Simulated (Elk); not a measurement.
# SrMn2P2: which magnetic order is lowest

Wanted: the moments of SrMn2P2 and the energy of each order that was tried.

Program: Elk 11.2.3 (patched build). Level of theory: PBE; all-electron APW+lo, Dirac cores, scalar-relativistic bands. Results are calculated unless marked as measured.

### 1. Set-up

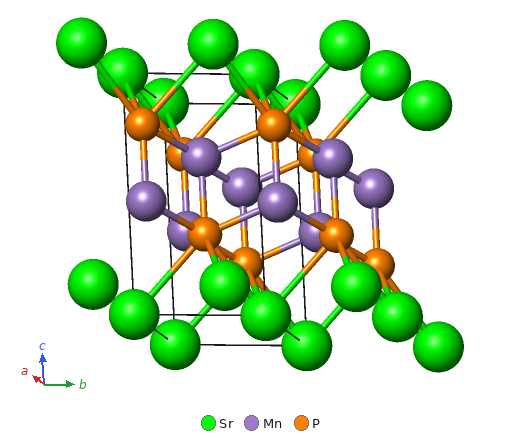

The starting structure, seen from a free direction (strontium green, manganese light purple, phosphorus orange). 2×2×1 cells are drawn. Bonds to atoms that aren't drawn are left out. Some periodic images of atoms are drawn too.

The cell comes from a database of computed structures and need not be the stable phase.

### 2. Order 1, typed as ferro ++

Parallel moments need no larger cell; this start tests for a ferromagnetic state only.

Moments are seeded by fields in the spheres (the last three columns under atoms), set against the wanted direction and reduced each loop.

Input file elk.in:

```
tasks
  0
  33
  73

xctype
  20

rgkmax
  7.0

nempty
  8

swidth
  0.005512

reducebf
  0.5

epsengy
  1e-05

maxscl
  100

lmaxi
  3

spinpol
  .true.

sppath
  './'

avec
  7.27870795991 0.00000000000 0.00000000000
  -3.63935397995 6.30354600004 0.00000000000
  0.00000000000 0.00000000000 13.46571026337

atoms
  3
  'Sr.in'
  1
  0.0000000000 0.0000000000 0.0000000000   0.000000 0.000000 0.000000
  'Mn.in'
  2
  0.6666666700 0.3333333300 0.3877740000   0.000000 0.000000 -0.175000
  0.3333333300 0.6666666700 0.6122260000   0.000000 0.000000 -0.175000
  'P.in'
  2
  0.6666666700 0.3333333300 0.7059410000   0.000000 0.000000 0.000000
  0.3333333300 0.6666666700 0.2940590000   0.000000 0.000000 0.000000

ngridk
  14 14 6

plot3d
  0 0 0
  1 0 0
  0 1 0
  0 0 1
  20 20 36
```

Started as:

```bash
> OMP_NUM_THREADS=4 elk
```

Numbers of over 12 decimals in the logs are rounded to 6 here.

The log of the run:

```text
Warning(init1): few empty states an atom for a second variation :    8.000000000
 they are its basis, with spin, DFT+U, afieldc (12 by default), in Hartree-Fock and RDMFT; 30 and more for pressures
Warning(gndstate): core states of species 3 leak from the muffin-tin :   0.8762459930E-03

--- INFO.OUT ---
┌─────────────────────────┐
│ Elk code version 11.2.3 │
└─────────────────────────┘

All units are atomic (Hartree, Bohr, etc.)

┌─────────────────────────────────────────────────┐
│ Ground-state run starting from atomic densities │
└─────────────────────────────────────────────────┘

Lattice vectors :
   7.278707960       0.000000000       0.000000000
  -3.639353980       6.303546000       0.000000000
   0.000000000       0.000000000       13.46571026

Reciprocal lattice vectors :
  0.8632281089      0.4983849810      -0.000000000
   0.000000000      0.9967699620       0.000000000
   0.000000000      -0.000000000      0.4666063048

Unit cell volume      :    617.8292806
Brillouin zone volume :   0.4014866586

Muffin-tin inner radius fraction :   0.1000000000E-01

Nuclei treated as point charges

Species : 1 (Sr)
 parameters loaded from : Sr.in
 name : strontium
 nuclear charge    :   -38.00000000
 electronic charge :    38.00000000
 atomic mass :    159721.4892
 muffin-tin radius :    2.600000000
 number of radial points in muffin-tin :   1193
 inner part over the whole radius :   0.9909106339E-02
 number on inner part of muffin-tin    :    847
 approximate nuclear radius :   0.8067967193E-04
 number of mesh points to nuclear radius :    415
 atomic positions (lattice), magnetic fields (Cartesian) :
  1 :   0.00000000  0.00000000  0.00000000    0.00000000  0.00000000  0.00000000

Species : 2 (Mn)
 parameters loaded from : Mn.in
 name : manganese
 nuclear charge    :   -25.00000000
 electronic charge :    25.00000000
 atomic mass :    100145.9370
 muffin-tin radius :    2.209223289
 number of radial points in muffin-tin :    993
 inner part over the whole radius :   0.9885921301E-02
 number on inner part of muffin-tin    :    698
 approximate nuclear radius :   0.7074591925E-04
 number of mesh points to nuclear radius :    332
 atomic positions (lattice), magnetic fields (Cartesian) :
  1 :  -0.33333333  0.33333333  0.38777400    0.00000000  0.00000000 -0.17500000
  2 :   0.33333333 -0.33333333 -0.38777400    0.00000000  0.00000000 -0.17500000

Species : 3 (P)
 parameters loaded from : P.in
 name : phosphorus
 nuclear charge    :   -15.00000000
 electronic charge :    15.00000000
 atomic mass :    56461.71230
 muffin-tin radius :    2.025121348
 number of radial points in muffin-tin :    793
 inner part over the whole radius :   0.9854957698E-02
 number on inner part of muffin-tin    :    552
 approximate nuclear radius :   0.6081821256E-04
 number of mesh points to nuclear radius :    250
 atomic positions (lattice), magnetic fields (Cartesian) :
  1 :  -0.33333333  0.33333333 -0.29405900    0.00000000  0.00000000  0.00000000
  2 :   0.33333333 -0.33333333  0.29405900    0.00000000  0.00000000  0.00000000

Total number of atoms per unit cell :    5
Total muffin-tin volume :    233.5312778
 ratio of muffin-tin to unit cell volume :   0.3779867435

Spin treatment :
 spin-polarised
 global magnetic field (Cartesian) :    0.000000000       0.000000000       0.000000000
 collinear magnetisation in z-direction

Number of Bravais lattice symmetries :   24
Number of crystal symmetries         :   12
Crystal has inversion symmetry
Real symmetric eigensolver will be used

k-point grid :     14    14     6
k-point offset :    0.000000000       0.000000000       0.000000000
k-point set is reduced with full crystal symmetry group
Total number of k-points :      128

Muffin-tin radius times maximum |G+k| :    7.000000000
 using average radius
Maximum |G+k| for APW functions       :    3.162072684
Maximum (1/2)|G+k|²                   :    4.999351829
Maximum |G| for potential and density :    12.00000000
Constant for pseudocharge density :    8
 order of it for each species :   15  15  15
 order of it for pair densities of each species (exact exchange by exxq0 0: 15) :   13  10   7
Radial integration step length :    1

G-vector grid sizes :     28    28    54
Number of G-vectors :    17979

Maximum angular momentum used for
 APW functions            :    8
 outer part of muffin-tin :    6
 inner part of muffin-tin :    3

Total nuclear charge    :   -118.0000000
Total core charge       :    68.00000000
Total valence charge    :    50.00000000
Total excess charge     :    0.000000000
Total electronic charge :    118.0000000

Effective Wigner radius, rₛ :    1.077207305

Number of empty states         :     40
Total number of valence states :    132
Total number of core states    :     68

Third-order local-orbitals added for an l without core states : T
Total number of local-orbitals :     64

Exchange-correlation functional :     20     0     0
 Perdew-Burke-Ernzerhof, Phys. Rev. Lett. 77, 3865 (1996)
 gradient requirement :    1
 generalised gradient approximation (GGA)

Smearing type :    3
 Fermi-Dirac
Smearing width :   0.5512000000E-02
Effective electronic temperature (K) :    1740.551937

Mixing type :    3
 Broyden mixing, J. Phys. A: Math. Gen. 17, L317 (1984)

Kohn-Sham potential initialised from atomic data

┌──────────────────────────────┐
│ Self-consistent loop started │
└──────────────────────────────┘

┌─────────────────┐
│ Loop number : 1 │
└─────────────────┘

Energies :
 Fermi                       :     0.159674
 sum of occupied eigenvalues :     -3605.3679875431
 electron kinetic            :      6308.3240231902
 core electron kinetic       :      6006.1749672656
 Coulomb                     :     -12234.452729223
 Coulomb potential           :     -9566.4632730058
 nuclear-nuclear             :     -836.49162167541
 electron-nuclear            :     -13249.189392531
 Hartree                     :      1851.2282849836
 Madelung                    :     -7451.2210927199
 xc potential                :     -347.02265742465
 xc effective B-field        :    -0.186272
 external B-field            :      0.000000
 exchange                    :     -251.22486762758
 correlation                 :     -5.379427
 electron entropic           :    -0.98501657970855E-02
 total energy                :     -6182.7428507998
 (external B-field energy excluded from total)

Density of states at Fermi energy :    94.97178922
 (states/Hartree/unit cell)

Estimated indirect band gap :   0.8994877100E-04
 from k-point 7 to k-point 126
Estimated direct band gap   :   0.3242670654E-02
 at k-point 35

Charges :
 core                        :    68.00000000
[...]
atom 2                    :    2.167720665
  species : 3 (P)
   atom 1                    :  -0.7367112056E-01
   atom 2                    :  -0.7367112056E-01
 total in muffin-tins        :    4.188068485
 total moment                :    4.357736545

┌─────────────────┐
│ Loop number : 2 │
└─────────────────┘

Energies :
 Fermi                       :     0.161469
 sum of occupied eigenvalues :     -3605.2328265665
 electron kinetic            :      6309.6520381281
 core electron kinetic       :      6005.8864876772
 Coulomb                     :     -12234.308304085
 Coulomb potential           :     -9566.7350002589
 nuclear-nuclear             :     -836.49162167541
 electron-nuclear            :     -13248.624103807
 Hartree                     :      1850.8074213969
 Madelung                    :     -7450.9408039558
 xc potential                :     -347.96979150558
 xc effective B-field        :    -0.186313
 external B-field            :      0.000000
 exchange                    :     -251.20332837563
 correlation                 :     -5.379323
 electron entropic           :    -0.98764035156428E-02
 total energy                :     -6181.2487934242
 (external B-field energy excluded from total)

Density of states at Fermi energy :    95.32034584
 (states/Hartree/unit cell)

Estimated indirect band gap :   0.1192961537E-03
 from k-point 51 to k-point 50
Estimated direct band gap   :   0.3316072084E-02
 at k-point 35

Charges :
 core                        :    68.00000000
 valence                     :    50.00000000
 interstitial                :    8.728710293
 muffin-tins (core leakage)
  species : 1 (Sr)
   atom 1                    :    35.92111000     (  0.2901085117E-04)
  species : 2 (Mn)
   atom 1                    :    23.67290206     ( -0.2199021001E-06)
   atom 2                    :    23.67290206     ( -0.2199021001E-06)
  species : 3 (P)
   atom 1                    :    13.00218779     (  0.8911300335E-03)
   atom 2                    :    13.00218779     (  0.8911300335E-03)
 total in muffin-tins        :    109.2712897
 total calculated charge     :    117.9979496
 total charge                :    118.0000000
 error                       :   0.2050352264E-02

Moments :
 interstitial                :   0.1712683224
 muffin-tins
  species : 1 (Sr)
   atom 1                    :  -0.1482511192E-04
  species : 2 (Mn)
   atom 1                    :    2.167647763
   atom 2                    :    2.167647763
  species : 3 (P)
   atom 1                    :  -0.7344682110E-01
   atom 2                    :  -0.7344682110E-01
 total in muffin-tins        :    4.188387058
 total moment                :    4.359655381

RMS change in Kohn-Sham potential (target) :    4.051340824     (  0.1000000000E-05)
Absolute change in total energy (target)   :    1.494057376     (  0.1000000000E-04)

[... loops 3 to 21 left out ...]

┌──────────────────┐
│ Loop number : 22 │
└──────────────────┘

Energies :
 Fermi                       :     0.275236
 sum of occupied eigenvalues :     -3593.8125914813
 electron kinetic            :      6308.1936854260
 core electron kinetic       :      6005.4918204281
 Coulomb                     :     -12233.262173090
 Coulomb potential           :     -9569.0575927337
 nuclear-nuclear             :     -836.49162167541
 electron-nuclear            :     -13244.096705926
 Hartree                     :      1847.3261545118
 Madelung                    :     -7448.7333767231
 xc potential                :     -332.78427411499
 xc effective B-field        :    -0.164411
 external B-field            :      0.000000
 exchange                    :     -251.00441931300
 correlation                 :     -5.383580
 electron entropic           :    -0.10119440971723E-01
 total energy                :     -6181.4666060433
 (external B-field energy excluded from total)

Density of states at Fermi energy :    98.58078977
 (states/Hartree/unit cell)

Estimated indirect band gap :   0.5257003291E-03
 from k-point 128 to k-point 64
Estimated direct band gap   :   0.2418609378E-02
 at k-point 35

Charges :
 core                        :    68.00000000
 valence                     :    50.00000000
 interstitial                :    9.032886340
 muffin-tins (core leakage)
  species : 1 (Sr)
   atom 1                    :    36.04942343     (  0.2855232853E-04)
  species : 2 (Mn)
   atom 1                    :    23.53113398     ( -0.2199030043E-06)
   atom 2                    :    23.53113398     ( -0.2199030043E-06)
  species : 3 (P)
   atom 1                    :    12.92771113     (  0.8762460428E-03)
   atom 2                    :    12.92771113     (  0.8762460428E-03)
 total in muffin-tins        :    108.9671137
 total calculated charge     :    117.9979939
 total charge                :    118.0000000
 error                       :   0.2006068781E-02

Moments :
 interstitial                :   0.2089934890
 muffin-tins
  species : 1 (Sr)
   atom 1                    :   0.2248196599E-03
  species : 2 (Mn)
   atom 1                    :    2.015005953
   atom 2                    :    2.015005953
  species : 3 (P)
   atom 1                    :  -0.8577237189E-01
   atom 2                    :  -0.8577237189E-01
 total in muffin-tins        :    3.858691981
 total moment                :    4.067685470

RMS change in Kohn-Sham potential (target) :   0.3184563220E-06 (  0.1000000000E-05)
Absolute change in total energy (target)   :   0.3594832378E-06 (  0.1000000000E-04)

Convergence targets achieved

┌──────────────────┐
│ Loop number : 23 │
└──────────────────┘

Energies :
 Fermi                       :     0.275236
 sum of occupied eigenvalues :     -3593.8125958856
 electron kinetic            :      6308.1936651111
 core electron kinetic       :      6005.4918137590
 Coulomb                     :     -12233.262160121
 Coulomb potential           :     -9569.0576069509
 nuclear-nuclear             :     -836.49162167541
 electron-nuclear            :     -13244.096665723
 Hartree                     :      1847.3261272768
 Madelung                    :     -7448.7333566460
 xc potential                :     -332.78424554640
 xc effective B-field        :    -0.164408
 external B-field            :      0.000000
 exchange                    :     -251.00441601722
 correlation                 :     -5.383580
 electron entropic           :    -0.10119486584185E-01
 total energy                :     -6181.4666103253
 (external B-field energy excluded from total)

Density of states at Fermi energy :    98.58124052
 (states/Hartree/unit cell)

Estimated indirect band gap :   0.5255841672E-03
 from k-point 128 to k-point 64
Estimated direct band gap   :   0.2419216220E-02
 at k-point 35

Charges :
 core                        :    68.00000000
 valence                     :    50.00000000
 interstitial                :    9.032887443
 muffin-tins (core leakage)
  species : 1 (Sr)
   atom 1                    :    36.04942367     (  0.2855232651E-04)
  species : 2 (Mn)
   atom 1                    :    23.53113335     ( -0.2199032370E-06)
   atom 2                    :    23.53113335     ( -0.2199032370E-06)
  species : 3 (P)
   atom 1                    :    12.92771110     (  0.8762459930E-03)
   atom 2                    :    12.92771110     (  0.8762459930E-03)
 total in muffin-tins        :    108.9671126
 total calculated charge     :    117.9979939
 total charge                :    118.0000000
 error                       :   0.2006068656E-02

Moments :
 interstitial                :   0.2089974789
 muffin-tins
  species : 1 (Sr)
   atom 1                    :   0.2260349767E-03
  species : 2 (Mn)
   atom 1                    :    2.014986571
   atom 2                    :    2.014986571
  species : 3 (P)
   atom 1                    :  -0.8577142167E-01
   atom 2                    :  -0.8577142167E-01
 total in muffin-tins        :    3.858656333
 total moment                :    4.067653812

┌──────────────────────────────┐
│ Self-consistent loop stopped │
└──────────────────────────────┘

Warning : core states of species 3 leak from the muffin-tin :   0.8762459930E-03

Wrote STATE.OUT
```

The job ended after 14 min (4 threads of Arm Neoverse V1, shared host; peak memory 0.76 GiB).

Spin moment in the muffin-tin sphere by atom:

```
atom  spin moment in the muffin-tin sphere (μB)
 Sr1                                       0.00
 Mn2                                       2.01
 Mn3                                       2.01
  P4                                      -0.09
  P5                                      -0.09
```

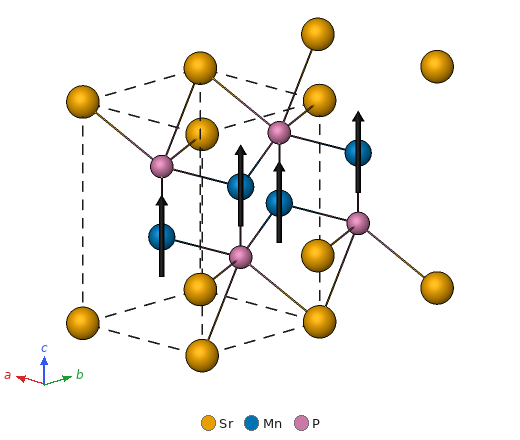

Spin moment in the muffin-tin sphere as arrows, the longest 2.01 μB. Up and down stand for the sign. Arrows give size and sign along the axis of quantisation, drawn up and down the page. Bonds to atoms that aren't drawn are left out. 1×2×1 cells are drawn. Some periodic images of atoms are drawn too.

This step gave:

| Quantity | Value |
| --- | --- |
| density of states at the Fermi level | 3.623 states/eV/cell |
| moment between the spheres | 0.2090 μB |
| magnetization | 4.068 μB |
| final state | ferromagnetic |

After 23 cycles the largest moment stands at 2.01 μB.

[end of part 1 of 3]

[Logs and program files are shortened in this print: banners, set-up blocks, solver, clock and traceback lines can be left out without a mark of their own.]

[Logs are printed without paths, hosts, clocks, repeated set-up lines and the standing remarks that a program may print on its own settings, such as how far it seeks lower states.]

[Hosts, paths, dates, database ids (printed as entryN), source tags and the programs' standing remarks are cut or masked in the printed files.]

[Where a cell is said to come from a database of computed structures, the database is the Materials Project.]
